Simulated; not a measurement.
## Magnetic state of GdSi2Rh2 from several starts

Aim: find out whether GdSi2Rh2 carries moments, and which collinear order costs least.

Main program and level: unnamed code; PBEsol with U = 6 eV on Gd f; plane-wave spin-polarised DFT, collinear, default PAW files, self-consistent single point.

## (1) Set-up

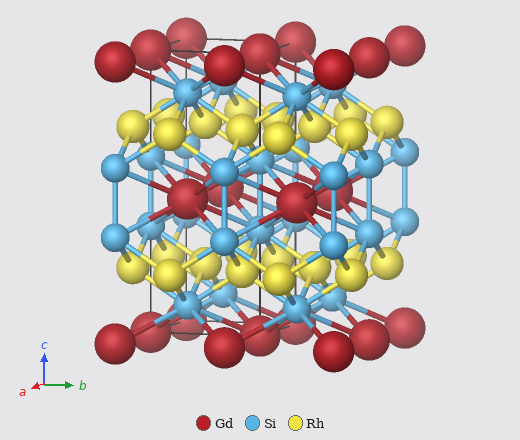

Start, viewed slightly off an axis; gadolinium red, silicon blue, rhodium yellow. 2×2×1 cells are drawn. This picture shows the conventional cell, with its axes. Some periodic images of atoms are drawn too.

## (2) Start 1: ferro +

The density is converged from the given moments; the state reached depends on that start.

All moments start parallel, the simplest order.

Input file input.yaml:

```yaml
crystal:
  lattice:
    - [-2.02712119, 2.02712119, 5.00636848]
    - [2.02712119, -2.02712119, 5.00636848]
    - [2.02712119, 2.02712119, -5.00636848]
  atoms:
    - { symbol: Gd, position: [0.0, 0.0, 0.0], spin: 7.0 }
    - { symbol: Si, position: [0.62313372, 0.62313372, 0.0] }
    - { symbol: Si, position: [0.37686628, 0.37686628, 0.0] }
    - { symbol: Rh, position: [0.75, 0.25, 0.5] }
    - { symbol: Rh, position: [0.25, 0.75, 0.5] }
magnetization:
  spin_polarized: true
kpoints:
  mp_grid: { grid: [14, 14, 14] }
hamiltonian:
  xc: pbesol
  hubbard: { sites: [{ species: Gd, l: f, u_eff: 6.0 }] }
scf:
  occupations: { method: fermi_dirac, width: 0.05 }
checkpoint:
  write: ground.run
  compress: false
  write_wavefunctions: false
  write_every: 100000
```

Started as:

```console
$ dft run input.yaml --threads 4 --pin off --max-ram 8192MiB --backend cpu --events-out ev --progress --plain --runs-dir out
```

Numbers of over 12 decimals in the logs are rounded to 6 here.

The log of the run:

```text
basis.fft_grid_basis auto: the FFT boxes are laid along the combinations [[1, 0, 1], [0, 1, 1], [0, 0, 1]] of the cell's own vectors, 4.054, 4.054 and 5.769 Å long. The dense box has 30×30×40 points. Along the cell's own vectors, as sized, it would have 40×40×40, 1.78 times as many. Of the 16 symmetry operations that the crystal satisfies within crystal.symmetry.tolerance (time reversal apart; of a slab, those that k [...]
Gd: projections on atomic orbitals take those of the free atom [Kr 4d10] 4f7 5s2 5p6 5d1 6s2, of charge +0.00 (hamiltonian.pseudopotentials.projection_atoms); the dataset's partial waves leave at most 2.5e-4 of an orbital's norm unspanned inside its sphere
Si: projections on atomic orbitals take those of the free atom [Ne] 3s2 3p2, of charge +0.00 (hamiltonian.pseudopotentials.projection_atoms); the dataset's partial waves leave at most 6.1e-8 of an orbital's norm unspanned inside its sphere
Rh: projections on atomic orbitals take those of the free atom [Ar 3d10] 4s2 4p6 4d8 5s1, of charge +0.00 (hamiltonian.pseudopotentials.projection_atoms); the dataset's partial waves leave at most 8.9e-6 of an orbital's norm unspanned inside its sphere
Engine: dft, aarch64-unknown-linux-gnu
Pseudopotentials: kind: paw
Pseudopotential: Gd, paw, valence charge 18, recommended cutoff 420 eV (normal), Gd.paw
Pseudopotential: Si, paw, valence charge 4, recommended cutoff 420 eV (normal), Si.paw
Pseudopotential: Rh, paw, valence charge 17, recommended cutoff 420 eV (normal), Rh.paw
Functional definition: PBEsol
  exchange = pbesol_x
  correlation = pbesol_c
Crystal: 5 atoms, lattice volume = 82.289 Å³
Basis set: ecut = 420 eV, 1629 PW (Γ), FFT grids on a1+a3, a2+a3, a3
Bands: 41, of which v1, the nominal top of the filled ones, is band 30 counted from 1 (29 counted from 0)
Symmetry: 16 space group operations
Space group: I4/mmm (ITA 139), of the structure as read, at distance tolerance 4.3e-5 Å
Magnetic group: BNS 139.531 (UNI 1191), of the structure as read, at distance tolerance 4.3e-5 Å
k-points: 244 of 2744
Non-local potential: Gd, projectors of the file, l = 0: 3, l = 1: 2, l = 2: 2, l = 3: 3
Non-local potential: Si, projectors of the file, l = 0: 2, l = 1: 2, l = 2: 2
Non-local potential: Rh, projectors of the file, l = 0: 3, l = 1: 2, l = 2: 2, l = 3: 1
PAW form: soft (Blöchl's): semilocal exchange-correlation on the pseudo side does not see the compensation charge
PAW frozen core: Gd, regenerated for the run's functional, and the local potential with it (the file was generated under x = pbe(κ = 0.804, μ = 0.219515), c = pbe(β = 0.066725))
PAW frozen core: Si, regenerated for the run's functional, and the local potential with it (the file was generated under x = pbe(κ = 0.804, μ = 0.219515), c = pbe(β = 0.066725))
PAW frozen core: Rh, regenerated for the run's functional, and the local potential with it (the file was generated under x = pbe(κ = 0.804, μ = 0.219515), c = pbe(β = 0.066725))
PAW one-centre angular grid: Gd, 590 points (default); XC on 64 Gauss nodes
PAW one-centre angular grid: Si, 110 points (default); XC on 64 Gauss nodes
PAW one-centre angular grid: Rh, 590 points (default); XC on 64 Gauss nodes
Initial density: superposition of atomic densities (chi_scale 0.1, normalization cell, long waves kept (reshape's long-wave potential 0.00 eV rms))
Starting moments: Σ|m| = 7 μB on 1 of 5 sites
Initial wavefunctions: pseudopotential atomic-orbital guess
Functional: x = pbesol(κ = 0.804, μ = 0.123457), c = pbesol(β = 0.046)
SCF iter   1: F=—  HF=-23160.079643 eV  |F-HF|=—  |Δ(HF+E_count)|=         —  Δρ=9.48e-2 (↑9.46e-2 ↓9.48e-2)  dr2=4.78e1  dr2_m=1.93e-1  M=7.060 μB ∫|m|=7.157 μB  β_m=0.30  ethr=3.10e-3  ⟨swp⟩=6.5  Hψ=78090  notcnv=0
Mixer restart at iter 1: flushing history
preconditioner: auto → Kerker (q_TF=auto, 2.588 Å⁻¹)  [metal: Δε(μ)=0.003 eV  Ē_g=9.697 eV  σ=0.050 eV  W_gap=0.02  n_scr=32 (ndim 8)  ℏωp=26.5 eV  f_vac=0.000  D(μ)=3.48/eV (n_scr^D=32)]
spin=Collinear: Kerker preconditioning applied to the charge; magnetization (m = ρ↑ − ρ↓) channel mixes plain (no charge-response kernel on spin).
SCF iter   2: F=—  HF=-23153.858689 eV  |F-HF|=—  |Δ(HF+E_count)|=    6.22e0  Δρ=3.73e-2 (↑3.11e-2 ↓3.73e-2)  dr2=4.22e0  dr2_m=1.76e-1  M=7.117 μB ∫|m|=7.175 μB  β_m=0.36  ethr=3.10e-3  ⟨swp⟩=3.1  Hψ=46308  notcnv=0  defer=672
SCF iter   3: F=—  HF=-23153.613251 eV  |F-HF|=—  |Δ(HF+E_count)|=   2.45e-1  Δρ=1.99e-2 (↑1.21e-2 ↓1.99e-2)  dr2=2.31e-1  dr2_m=1.05e-1  M=7.187 μB ∫|m|=7.232 μB  β_m=0.68  ethr=3.10e-3  ⟨swp⟩=2.9  Hψ=38173  notcnv=0  defer=629
SCF iter   4: F=—  HF=-23154.118188 eV  |F-HF|=—  |Δ(HF+E_count)|=   5.05e-1  Δρ=5.02e-3 (↑4.51e-3 ↓5.02e-3)  dr2=7.57e-2  dr2_m=1.09e-4  M=7.223 μB ∫|m|=7.274 μB  β_m=0.62  ethr=3.85e-4  ⟨swp⟩=2.8  Hψ=41501  notcnv=0  defer=636
SCF iter   5: F=—  HF=-23154.100171 eV  |F-HF|=—  |Δ(HF+E_count)|=   1.80e-2  Δρ=1.84e-3 (↑1.84e-3 ↓1.61e-3)  dr2=1.22e-2  dr2_m=2.62e-5  M=7.231 μB ∫|m|=7.285 μB  β_m=0.81  ethr=1.26e-4  ⟨swp⟩=3.1  Hψ=39582  notcnv=0  defer=634
SCF iter   6: F=—  HF=-23154.096401 eV  |F-HF|=—  |Δ(HF+E_count)|=   3.77e-3  Δρ=5.16e-4 (↑5.16e-4 ↓4.87e-4)  dr2=1.53e-3  dr2_m=5.47e-6  M=7.231 μB ∫|m|=7.287 μB  β_m=0.84  ethr=2.03e-5  ⟨swp⟩=2.6  Hψ=34348  notcnv=0  defer=625
SCF iter   7: F=—  HF=-23154.096046 eV  |F-HF|=—  |Δ(HF+E_count)|=   3.55e-4  Δρ=1.68e-4 (↑1.38e-4 ↓1.68e-4)  dr2=1.05e-4  dr2_m=5.19e-7  M=7.232 μB ∫|m|=7.289 μB  β_m=0.92  ethr=2.54e-6  ⟨swp⟩=2.0  Hψ=31679  notcnv=0  defer=626
SCF iter   8: F=—  HF=-23154.096035 eV  |F-HF|=—  |Δ(HF+E_count)|=   1.10e-5  Δρ=4.46e-5 (↑4.33e-5 ↓4.46e-5)  dr2=5.23e-6  dr2_m=1.95e-8  M=7.233 μB ∫|m|=7.289 μB  β_m=0.96  ethr=1.75e-7  ⟨swp⟩=2.0  Hψ=30682  notcnv=0  defer=626
SCF iter   9: F=—  HF=-23154.096034 eV  |F-HF|=—  |Δ(HF+E_count)|=   7.24e-7  Δρ=1.47e-5 (↑1.42e-5 ↓1.47e-5)  dr2=1.13e-6  dr2_m=9.47e-10  M=7.233 μB ∫|m|=7.289 μB  β_m=0.98  ethr=8.71e-9  ⟨swp⟩=2.0  Hψ=29944  notcnv=0  defer=626
SCF iter  10: F=—  HF=-23154.096034 eV  |F-HF|=—  |Δ(HF+E_count)|=   9.10e-8  Δρ=5.32e-6 (↑4.79e-6 ↓5.32e-6)  dr2=7.50e-8  dr2_m=2.84e-9  M=7.233 μB ∫|m|=7.289 μB  β_m=0.99  ethr=1.89e-9  ⟨swp⟩=2.1  Hψ=30195  notcnv=0  defer=626
SCF iter  11: F=-23154.096034 eV  HF=-23154.096034 eV  |F-HF|=2.38e-9  |Δ(HF+E_count)|=   4.19e-9  Δρ=7.84e-7 (↑7.84e-7 ↓7.65e-7)  dr2=4.12e-9  dr2_m=1.06e-11  M=7.233 μB ∫|m|=7.289 μB  ethr=1.25e-10  ⟨swp⟩=1.7  Hψ=53895  notcnv=0
SCF 1 converged in 11 iterations: F = -23154.096034 eV  dr2 = 4.12e-9
  greatest PAW one-centre occupation: 1.000 electrons in one spin orbital (limit 2), on the Rh atom at site 4 (counted from 0), in its partial waves of l = 0
SCF converged after 11 iterations
Magnetization: 7.2329 μB (33.6164 up, 26.3836 down)
Absolute magnetization: 7.2892 μB (∫|ρ↑−ρ↓|, with the PAW one-centre terms)
Spin contamination: 0.0242 ħ² per cell (⟨S²⟩ above its minimum at these occupations)
Per-site moments (μB) at R_I (Å): [(7.089925, 1.287271), (-0.00408952, 0.986800), (-0.00408952, 0.986800), (0.00579672, 0.986800), (0.00579672, 0.986800)]
Free energy (F): -23154.096034 eV
Harris-Foulkes:  -23154.096034 eV  (|F-HF|=2.38e-9)
Internal energy: -23154.078286 eV  (E = F + TS)
E sigma→0 (E₀):  -23154.087160 eV
Entropy (-TS):   -0.017748 eV (-3.550 meV/atom)
Fermi energy:    16.017251 eV
--- Per-component energies (eV) ---
  E_band       = -298.811444
  E_kinetic    = 1642.983264
  E_local      = -6489.026311  (includes V_loc(G=0)·N_el)
  E_nonlocal   = 1049.903231
  E_hartree    = 2540.511763
  E_xc         = -788.707778
  E_vxc        = -910.481509  (∫ρ·V_xc dr)
  E_hubbard    = 0.082488  (on-site DFT+U / exact-exchange correction)
  E_vhub       = -20.892379  (the Hubbard potential's part of the band-sum identity)
  E_paw        = -14390.839751  (= ΣΔE_a)
  E_vpaw       = -652.323982  (= ΣTr[D̂ρ^β])
  E_aug_tail   = 0.001728  (compensation charges beyond the density's cutoff)
  E_ewald      = -6720.263611
  E_core_change = 1.276692  (= ΣΔE_core)
  E_smearing   = -0.017748  (= −TS)
  E_closure    = 0.000000  (closes the sum)
  Σ components = -23154.096034   (vs F -23154.096034, Δ=0.00e0)
Occupation matrices written to <dir>
```

Run time: 38 s. Hardware: 4 threads of Arm Neoverse V1, shared host; peak memory 1.6 GiB; 2.4 min of CPU time.

The column dr2 measures how far the density is from self-consistency, as an energy; F and HF (Harris–Foulkes) agree once it is small.

Site moment by atom:

| atom | site moment (μB) |
| --- | --- |
| Gd1 | 7.09 |
| Si2 | 0.00 |
| Si3 | 0.00 |
| Rh4 | 0.01 |
| Rh5 | 0.01 |

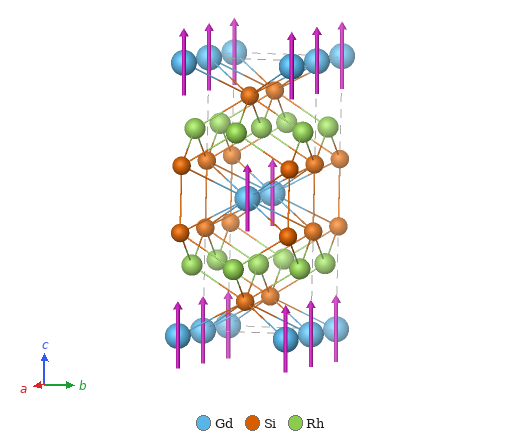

Site moment as arrows, the longest 7.09 μB. Up and down stand for the sign. Arrows give size and sign along the axis of quantisation, drawn up and down the page. 2×1×1 conventional cells are drawn. Some periodic images of atoms are drawn too.

The run ends ferromagnetic, with moments up to 7.09 μB.

## (3) Order 2, typed as antiferro q=(0,0,1/2) +−

Wavevectors q are in fractions of the reciprocal vectors of the first cell as typed.

Opposed moments come next; the k mesh has the same density, so that energies compare.

This order needs a doubled cell of 10 atoms.

input.yaml, the sections that differ from step 2:

```yaml
crystal:
  lattice:
    - [-2.02712119, 2.02712119, 5.00636848]
    - [2.02712119, -2.02712119, 5.00636848]
    - [4.05424238, 4.05424238, -10.01273696]
  atoms:
    - { symbol: Gd, position: [0.0, 0.0, 0.0], spin: 7.0 }
    - { symbol: Gd, position: [0.0, 0.0, 0.5], spin: -7.0 }
    - { symbol: Si, position: [0.62313372, 0.62313372, 0.0] }
    - { symbol: Si, position: [0.62313372, 0.62313372, 0.5] }
    - { symbol: Si, position: [0.37686628, 0.37686628, 0.0] }
    - { symbol: Si, position: [0.37686628, 0.37686628, 0.5] }
    - { symbol: Rh, position: [0.75, 0.25, 0.25] }
    - { symbol: Rh, position: [0.75, 0.25, 0.75] }
    - { symbol: Rh, position: [0.25, 0.75, 0.25] }
    - { symbol: Rh, position: [0.25, 0.75, 0.75] }
kpoints:
  mp_grid: { grid: [14, 14, 7] }
output:
  write_density: true
  write_potential: true
  elf: true
  volumetric_format: npy
# magnetization, hamiltonian, scf, checkpoint: as in step 2
```

The log of the run:

```text
[...]
Crystal: 10 atoms, lattice volume = 164.578 Å³
Basis set: ecut = 420 eV, 3243 PW (Γ), FFT grids on a1−a2, a2, a1+a2+a3
Bands: 81, of which v1, the nominal top of the filled ones, is band 60 counted from 1 (59 counted from 0)
Symmetry: 8 space group operations
[...]
k-points: 228 of 1372
[...]
Starting moments: Σ|m| = 14 μB on 2 of 10 sites
Starting magnetic order: antiferromagnet; a translation exchanges its spin sublattices: spin-degenerate at every k-point
[...]
SCF iter   1: F=—  HF=-46320.184031 eV  |F-HF|=—  |Δ(HF+E_count)|=         —  Δρ=9.47e-2 (↑9.47e-2 ↓9.47e-2)  dr2=9.57e1  dr2_m=3.95e-1  M=0.000 μB ∫|m|=14.468 μB  β_m=0.30  ethr=3.10e-3  ⟨swp⟩=5.9  Hψ=71247  notcnv=0  defer=322
[...]
SCF iter  11: F=-46308.204692 eV  HF=-46308.204692 eV  |F-HF|=5.22e-9  |Δ(HF+E_count)|=   1.08e-8  Δρ=7.82e-7 (↑7.82e-7 ↓7.82e-7)  dr2=8.90e-9  dr2_m=6.66e-12  M=0.000 μB ∫|m|=14.717 μB  ethr=8.33e-11  ⟨swp⟩=10.7  Hψ=86672  notcnv=0
SCF 1 converged in 11 iterations: F = -46308.204692 eV  dr2 = 8.90e-9
[...]
SCF converged after 11 iterations
Magnetization: 0.0000 μB (60.0000 up, 60.0000 down)
Absolute magnetization: 14.7157 μB (∫|ρ↑−ρ↓|, with the PAW one-centre terms)
[...]
Per-site moments (μB) at R_I (Å): [(7.106122, 1.287271), (-7.106122, 1.287271), (-0.000351719, 0.986800), (0.000351719, 0.986800), (-0.000351719, 0.986800), (0.000351719, 0.986800), (1.692376549885176e-16, 0.986800), (-1.294279303394556e-16, 0.986800), (-1.4749600998967177e-16, 0.986800), (1.2832852127858891e-16, 0.986800)]
Free energy (F): -46308.204692 eV
[...]
Internal energy: -46308.170495 eV  (E = F + TS)
E sigma→0 (E₀):  -46308.187594 eV
Entropy (-TS):   -0.034198 eV (-3.420 meV/atom)
Fermi energy:    16.022238 eV
[...]
--- Band table (eV; the first three rows and the last of 456) ---
  k-point 0 ↑: bands = [... 56 lower, 14.5549, 14.7205, 15.0927, 15.1259, 15.4224, 15.9823, 16.5541, 16.7748, ... 17 higher]
  k-point 1 ↑: bands = [... 56 lower, 14.6189, 14.7604, 14.7612, 15.1298, 15.3934, 16.1982, 16.5829, 16.7727, ... 17 higher]
  k-point 2 ↑: bands = [... 56 lower, 14.3633, 14.5229, 15.0123, 15.1665, 15.3329, 16.4526, 16.4630, 16.6857, ... 17 higher]
  k-point 227 ↓: bands = [... 56 lower, 14.1592, 16.0768, 16.5060, 16.5540, 16.6214, 16.9245, 17.5424, 17.8460, ... 17 higher]
Occupation matrices written to <dir>
```

The job ended after 2.1 min (4 threads; peak memory 4.4 GiB).

Site moment by atom:

| atom | site moment (μB) |
| --- | --- |
| Gd1 | 7.11 |
| Gd2 | -7.11 |
| Si3 | 0.00 |
| Si4 | 0.00 |
| Si5 | 0.00 |
| Si6 | 0.00 |
| Rh7 | 0.00 |
| Rh8 | 0.00 |
| Rh9 | 0.00 |
| Rh10 | 0.00 |

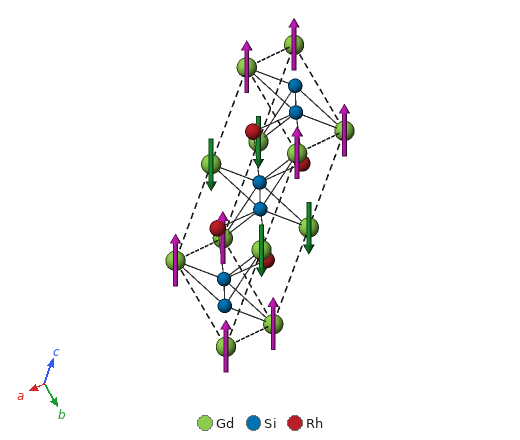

Site moment as arrows, the longest 7.11 μB. Up and down stand for the sign. Arrows give size and sign along the axis of quantisation, drawn up and down the page. The two directions have two colours. Bonds to atoms that aren't drawn are left out. Some periodic images of atoms are drawn too.

The run ends antiferromagnetic, with moments up to 7.11 μB, 1.26 meV an atom below the first run in free energy.

(Part 1 of 2 ends here.)

[Logs and program files are shortened in this print: banners, set-up blocks, solver, clock and traceback lines can be left out without a mark of their own.]

[Logs are printed without paths, hosts, clocks, repeated set-up lines and the standing remarks that a program may print on its own settings, such as how far it seeks lower states.]

[Hosts, paths, dates, database ids (printed as entryN), source tags and the programs' standing remarks are cut or masked in the printed files.]

[Where a cell is said to come from a database of computed structures, the database is the Materials Project.]
